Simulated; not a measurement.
# Single-point calculation, with input and output: Al4Cu2H

System: Al4Cu2H (slab, 7 atoms in the cell).
Method: DFT, PBE, plane waves, PAW, PAW set soft_1, no spin polarisation.

The structure derives from a Materials Project entry. Figures and captions count atoms from 1; the log counts them from 0 in places.

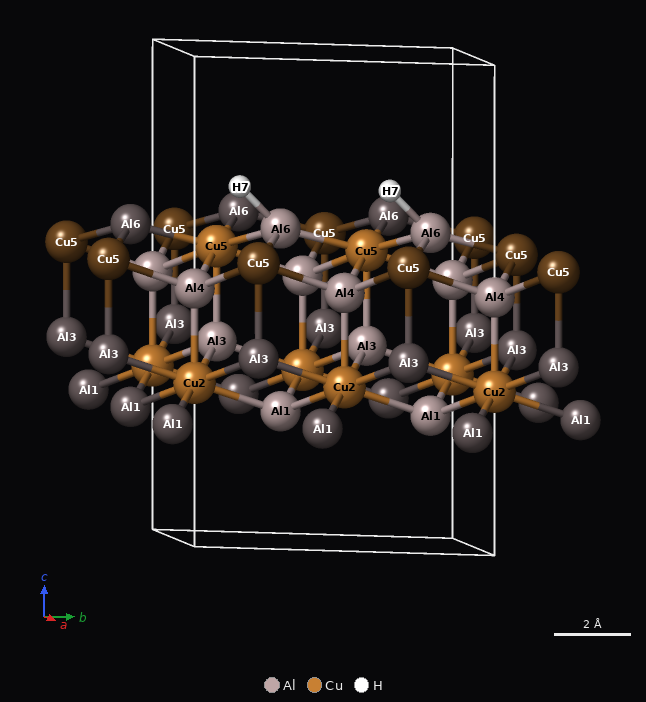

**Figure 1.** The input geometry (ball-and-stick view of the 1 × 2 repeat of the cell, with the vacuum cut short, seen slightly off an axis; neighbours outside the cell are drawn fainter; atoms are numbered from 1 in the order of the input).

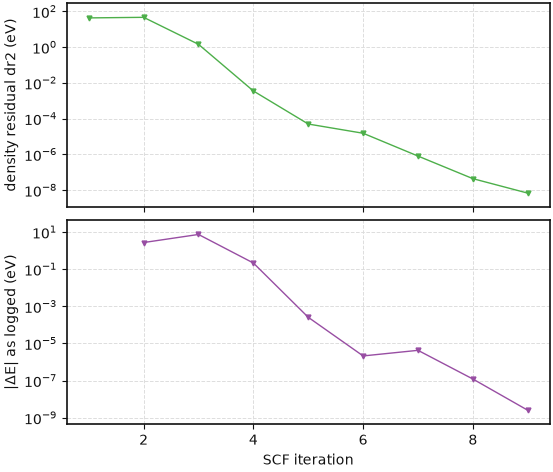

**Figure 2.** Convergence of the self-consistent field: density residual dr2 and size of the energy change against the SCF iteration. The residual falls almost steadily, with no more than small rises.

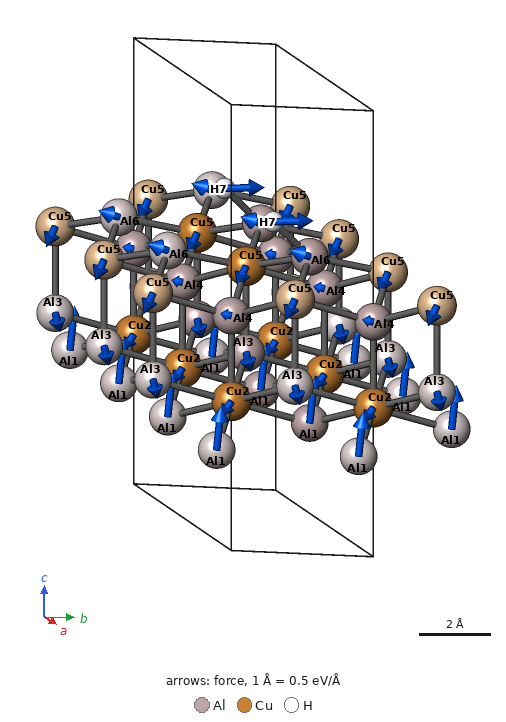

**Figure 3.** Forces on the atoms as blue arrows (ball-and-stick view of the 2 × 1 repeat of the cell, with the vacuum cut short, seen slightly off an axis; neighbours outside the cell are drawn fainter; atoms are numbered from 1 in the order of the input). The largest act on Al1 (0.65 eV/Å); H7 (0.58 eV/Å); Al6 (0.34 eV/Å); Cu5 (0.33 eV/Å), among others. The geometry is not a stationary point of this energy.

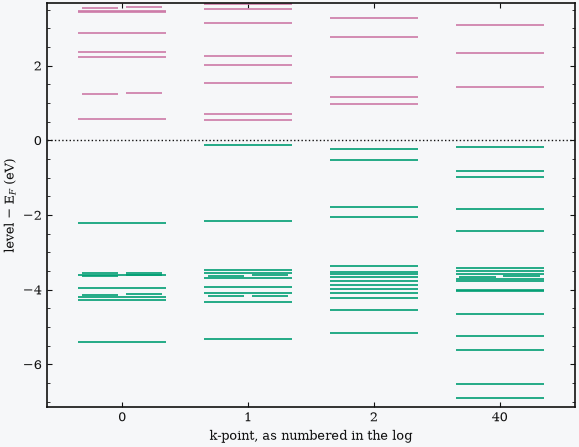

**Figure 4.** Kohn–Sham levels near the Fermi level (dotted) at the few k-points that the log prints; levels within 0.02 eV of each other stand side by side. The system is metallic on the full mesh.

The input and output of the run follow.

**Input file**
```yaml
crystal:
  lattice:
    - [4.0889418899, 0.0, 0.0]
    - [2.0442840433, 3.5412354524, 0.0]
    - [0.0, 0.0, 20.3610078836]
  atoms:
    - { symbol: Al, position: [0.6667174561, 0.6667174561, 0.1964539291] }
    - { symbol: Cu, position: [6.09473e-05, 6.09473e-05, 0.2374472084] }
    - { symbol: Al, position: [0.3334044385, 0.3334044385, 0.2784404877] }
    - { symbol: Al, position: [5.42489e-05, 5.42489e-05, 0.3605162434] }
    - { symbol: Cu, position: [0.3333908767, 0.3333908767, 0.4027831442] }
    - { symbol: Al, position: [0.6667259434, 0.6667259434, 0.4351949537] }
    - { symbol: H, position: [0.8889481657, 1.3333926101, 0.4931057957] }
kpoints:
  mp_grid: { grid: [9, 9, 1] }
hamiltonian:
  xc: pbe
  pseudopotentials: { kind: paw, paw: { folder: soft_1 } }
scf:
  occupations: { method: gaussian, width: 0.1 }
  algorithm: direct_min
output:
  forces: true
  eigenvalues: true
efield:
  axis: 3
  dipole_correction: true
  ramp_width: 0.04
```

Launch command:
```bash
dft run input.yaml --threads 1 --pin off --max-ram 3072MiB --backend cpu --events-out ev --progress --plain --runs-dir out
```

**Log**
```
Engine: dft, x86_64-unknown-linux-gnu
Pseudopotentials: kind: paw
Pseudopotential: Al, paw, valence charge 3, recommended cutoff 420 eV (normal), [file]
Pseudopotential: Cu, paw, valence charge 19, recommended cutoff 420 eV (normal), [file]
Pseudopotential: H, paw, valence charge 1, recommended cutoff 420 eV (normal), [file]
Functional definition: PBE
  parameter kappa = 0.804
  parameter beta = 0.06672455060314922
  exchange = pbe_x(kappa = kappa, mu = beta*pi^2/3)
  correlation = pbe_c(beta = beta)
Crystal: 7 atoms, lattice volume = 294.825 Å³
Basis set: ecut = 420 eV, 5757 PW (Γ), exchange–correlation on 60×60×288 points (8 copies of the dense FFT grid, shifted against one another)
Bands: 33, of which v1, the nominal top of the filled ones, is band 26 counted from 1 (25 counted from 0)
Symmetry: 1 space group operations
Space group: P1 (ITA 1), of the structure as read, at distance tolerance 6.7e-5 Å
k-points: 41 of 81 (time reversal used)
Non-local potential: Al, projectors of the file, l = 0: 2, l = 1: 2, l = 2: 1
Non-local potential: Cu, projectors of the file, l = 0: 3, l = 1: 2, l = 2: 3, l = 3: 1
Non-local potential: H, projectors of the file, l = 0: 2, l = 1: 1
PAW form: soft (Blöchl's): semilocal exchange-correlation on the pseudo side does not see the compensation charge
PAW one-centre angular grid: Al, 110 points (default); XC on 64 Gauss nodes
PAW one-centre angular grid: Cu, 590 points (default); XC on 64 Gauss nodes
PAW one-centre angular grid: H, 110 points (default); XC on 64 Gauss nodes
Initial density: superposition of atomic densities (neutral atoms: chi_scale 0, normalization atom)
Initial wavefunctions: pseudopotential atomic-orbital guess
Functional: x = pbe(κ = 0.804, μ = 0.2195149727645171), c = pbe(β = 0.06672455060314922)
iter 1 solved again at ethr=8.27e-2 eV; its pass at ethr=1.00e-1 eV (dr2=4.22e1 eV) is discarded
SCF iter   1: F=—  HF=-15419.696406 eV  |F-HF|=—  |Δ(HF+E_count)|=         —  Δρ=1.43e-1  dr2=4.30e1  ethr=8.27e-2  p=-0.000 e·Å  D=-3.08e-6 V/Å  ΔV_dip=0.00 eV  dr2_dipole=4.31e-1  V_vac-E_F(+/−)=5.84/5.84 eV  ⟨swp⟩=2.0  Hψ=7015  notcnv=0
efield: sawtooth ramp at fractional position 0.8248 (placed from the atoms, in the widest stretch of the axis that holds none; the zero of the levels goes with the place), width 0.0400; the density the first Hamiltonian is built on has a dipole p = -0.000 e·Å; the dipole correction subtracts the counter field D = -3.08e-6 V/Å, which shifts the + side's vacuum level by +0.00 eV against the − side's; the planar-averaged density in the ramp window peaks in size at 5.8e-6 e/Å³
preconditioner: auto → LDOS  [metal: Δε(μ)=0.029 eV  Ē_g=6.024 eV  σ=0.100 eV  W_gap=0.16  n_scr=54 (ndim 8)  ℏωp=12.8 eV  f_vac=0.553  D(μ)=2.09/eV (n_scr^D=6)  β→1.0]
SCF iter   2: F=—  HF=-15422.415416 eV  |F-HF|=—  |Δ(HF+E_count)|=    2.72e0  Δρ=1.13e-1  dr2=4.63e1  ethr=8.27e-2  p=0.186 e·Å  D=1.14e-1 V/Å  ΔV_dip=-2.33 eV  dr2_dipole=1.15e1  V_vac-E_F(+/−)=2.60/4.93 eV  ⟨swp⟩=4.8  Hψ=3599  notcnv=0  defer=7
iter 3 solved again at ethr=2.61e-3 eV; its pass at ethr=8.27e-2 eV (dr2=1.33e0 eV) is discarded
SCF iter   3: F=—  HF=-15414.994593 eV  |F-HF|=—  |Δ(HF+E_count)|=    7.42e0  Δρ=2.44e-2  dr2=1.43e0  ethr=2.61e-3  p=-0.071 e·Å  D=-4.34e-2 V/Å  ΔV_dip=0.88 eV  dr2_dipole=5.15e-2  V_vac-E_F(+/−)=4.88/4.00 eV  ⟨swp⟩=5.9  Hψ=6523  notcnv=0  defer=84
SCF iter   4: F=—  HF=-15414.779971 eV  |F-HF|=—  |Δ(HF+E_count)|=   2.15e-1  Δρ=8.37e-4  dr2=3.51e-3  ethr=2.61e-3  p=-0.079 e·Å  D=-4.87e-2 V/Å  ΔV_dip=0.99 eV  dr2_dipole=8.00e-5  V_vac-E_F(+/−)=4.86/3.87 eV  ⟨swp⟩=2.9  Hψ=2768  notcnv=0  defer=6
SCF iter   5: F=—  HF=-15414.779715 eV  |F-HF|=—  |Δ(HF+E_count)|=   2.56e-4  Δρ=1.68e-4  dr2=4.96e-5  ethr=6.88e-6  p=-0.077 e·Å  D=-4.71e-2 V/Å  ΔV_dip=0.96 eV  dr2_dipole=1.11e-7  V_vac-E_F(+/−)=4.86/3.90 eV  ⟨swp⟩=3.8  Hψ=3246  notcnv=0  defer=19
SCF iter   6: F=—  HF=-15414.779717 eV  |F-HF|=—  |Δ(HF+E_count)|=   2.12e-6  Δρ=9.16e-5  dr2=1.51e-5  ethr=9.74e-8  p=-0.077 e·Å  D=-4.70e-2 V/Å  ΔV_dip=0.96 eV  dr2_dipole=7.17e-7  V_vac-E_F(+/−)=4.85/3.90 eV  ⟨swp⟩=4.1  Hψ=3347  notcnv=0  defer=7
SCF iter   7: F=—  HF=-15414.779712 eV  |F-HF|=—  |Δ(HF+E_count)|=   4.25e-6  Δρ=8.53e-6  dr2=7.99e-7  ethr=2.96e-8  p=-0.077 e·Å  D=-4.71e-2 V/Å  ΔV_dip=0.96 eV  dr2_dipole=5.07e-9  V_vac-E_F(+/−)=4.86/3.90 eV  ⟨swp⟩=2.3  Hψ=2444  notcnv=0  defer=6
SCF iter   8: F=—  HF=-15414.779712 eV  |F-HF|=—  |Δ(HF+E_count)|=   1.21e-7  Δρ=4.04e-6  dr2=4.35e-8  ethr=1.57e-9  p=-0.077 e·Å  D=-4.70e-2 V/Å  ΔV_dip=0.96 eV  dr2_dipole=1.03e-8  V_vac-E_F(+/−)=4.86/3.90 eV  ⟨swp⟩=3.0  Hψ=2817  notcnv=0  defer=1
SCF iter   9: F=-15414.779712 eV  HF=-15414.779712 eV  |F-HF|=8.22e-9  |Δ(HF+E_count)|=   2.51e-9  Δρ=1.37e-6  dr2=6.74e-9  ethr=8.52e-11  p=-0.077 e·Å  D=-4.71e-2 V/Å  ΔV_dip=0.96 eV  dr2_dipole=1.23e-10  V_vac-E_F(+/−)=4.86/3.90 eV  ⟨swp⟩=3.1  Hψ=3130  notcnv=0
SCF 1 converged in 9 iterations: F = -15414.779712 eV  dr2 = 6.74e-9
  Residual-converged pass: ⟨swp⟩=3.0  Hψ=2562  notcnv=0  max |occ|·‖R‖ = 6.5e-6 eV (tolerance 6.7e-6 eV)  dr2=6.91e-9  dr2_onsite=3.38e-9  max |Δocc| = 8.3e-10
  greatest PAW one-centre occupation: 0.999 electrons in one spin orbital (limit 2), on the Cu atom at site 4 (counted from 0), in its partial waves of l = 0
SCF converged after 9 iterations
Stability not checked: this state was not tested for a lower state beside it, because a direct minimisation reached the state, and no test of it is asked (direct_minimisation; see scf.lower_state_search)
Free energy (F): -15414.779712 eV
Harris-Foulkes:  -15414.779712 eV  (|F-HF|=8.22e-9)
Internal energy: -15414.766476 eV  (E = F + TS)
E sigma→0 (E₀):  -15414.773094 eV
Entropy (-TS):   -0.013236 eV (-1.891 meV/atom)
Fermi energy:    0.083100 eV
Dipole field:    D = -0.047040 V/Å  (p = -0.076642 e·Å, saw-weighted, corrected)
Work function:   Φ+ = 4.8551 eV   Φ− = 3.8973 eV
Levels:          The Fermi level and band energies are counted from a zero that moves with the ramp; work functions are not
--- Per-component energies (eV) ---
  E_band       = -1434.186195
  E_kinetic    = 625.656639
  E_local      = -39086.312124  (includes V_loc(G=0)·N_el)
  E_nonlocal   = 1807.704617
  E_hartree    = 18504.599349
  E_xc         = -295.641791
  E_vxc        = -303.531359  (∫ρ·V_xc dr)
  E_paw        = -5501.310606  (= ΣΔE_a)
  E_vpaw       = -1485.837675  (= ΣTr[D̂ρ^β])
  E_aug_tail   = 0.001151  (compensation charges beyond the density's cutoff)
  E_efield     = 0.001803  (sawtooth field / dipole correction)
  E_vefield    = -1.063815  (∫n·V_field dr)
  E_ewald      = 8530.534486
  E_smearing   = -0.013236  (= −TS)
  E_closure    = 0.000000  (closes the sum)
  Σ components = -15414.779712   (vs F -15414.779712, Δ=0.00e0)
--- Forces (eV/Å), atoms counted from 1 ---
  atom   1  Al     0.00609106     0.06793762     0.64608085
  atom   2  Cu    -0.04743841    -0.11645784    -0.21253975
  atom   3  Al    -0.02633421     0.08209792    -0.29590688
  atom   4  Al    -0.03706634    -0.15723083     0.03804910
  atom   5  Cu    -0.04723206    -0.11907040    -0.30355752
  atom   6  Al     0.01797684    -0.31805700     0.13051262
  atom   7  H      0.13400781     0.56078377    -0.00266135
  max |Σ_I F_I| component: 2.29e-5 eV/Å
--- Band table (eV; the first three rows and the last of 41) ---
  k-point 0: bands = ["-113.4314", "-113.4017", "-70.8037", "-70.7964", "-70.7898", "-70.7788", "-70.7502", "-70.7006", "-9.5160", "-8.0500", "-5.3107", "-4.2007", "-4.1242", "-4.0508", "-4.0415", "-3.8607", "-3.5469", "-3.5314", "-3.5216", "-3.4832", "-3.4655", "-2.1412", "0.6540", "1.3348", "1.3421", "2.3249", "2.4493", "2.9649", "3.5284", "3.5495", "3.6303", "3.6488", "3.7990"]
  k-point 1: bands = ["-113.4314", "-113.4017", "-70.8038", "-70.7964", "-70.7898", "-70.7788", "-70.7502", "-70.7006", "-9.3713", "-7.9057", "-5.2413", "-4.2579", "-4.0949", "-4.0832", "-4.0040", "-3.8345", "-3.6079", "-3.5416", "-3.5244", "-3.4619", "-3.4011", "-2.0722", "-0.0560", "0.6231", "0.7759", "1.6256", "2.1019", "2.3427", "3.2309", "3.5882", "3.7437", "4.2765", "4.5787"]
  k-point 2: bands = ["-113.4314", "-113.4017", "-70.8038", "-70.7964", "-70.7898", "-70.7788", "-70.7502", "-70.7006", "-8.9407", "-7.4791", "-5.0793", "-4.4504", "-4.1388", "-4.0103", "-3.9036", "-3.7938", "-3.6908", "-3.5640", "-3.5093", "-3.4491", "-3.2923", "-1.9737", "-1.6898", "-0.4448", "-0.1431", "1.0501", "1.2498", "1.7779", "2.8457", "3.3548", "3.9601", "4.4837", "4.7871"]
  k-point 40: bands = ["-113.4314", "-113.4018", "-70.8038", "-70.7964", "-70.7899", "-70.7788", "-70.7502", "-70.7006", "-6.8185", "-6.4306", "-5.5426", "-5.1474", "-4.5664", "-3.9590", "-3.9152", "-3.6850", "-3.6413", "-3.5756", "-3.5604", "-3.4918", "-3.4126", "-3.3427", "-2.3469", "-1.7451", "-0.9106", "-0.7398", "-0.1074", "1.5096", "2.4160", "3.1829", "3.8238", "4.0517", "4.9060"]
```

**Results in brief**

```tsv
quantity	value
outcome	converged
electrons treated	51
free energy	−15414.7797 eV
Fermi energy	0.083 eV
gap on the k-point mesh	none (metallic)
largest force (length of the vector)	0.650 eV/Å
hardware	1 thread of Intel Xeon (Granite Rapids), 32 GiB of memory available, shared host
wall time	87 s
peak memory	0.94 GiB
```

**Remarks**

Settings chosen away from the usual ones: scf.algorithm set to direct_min; basis.ecutwfc removed.
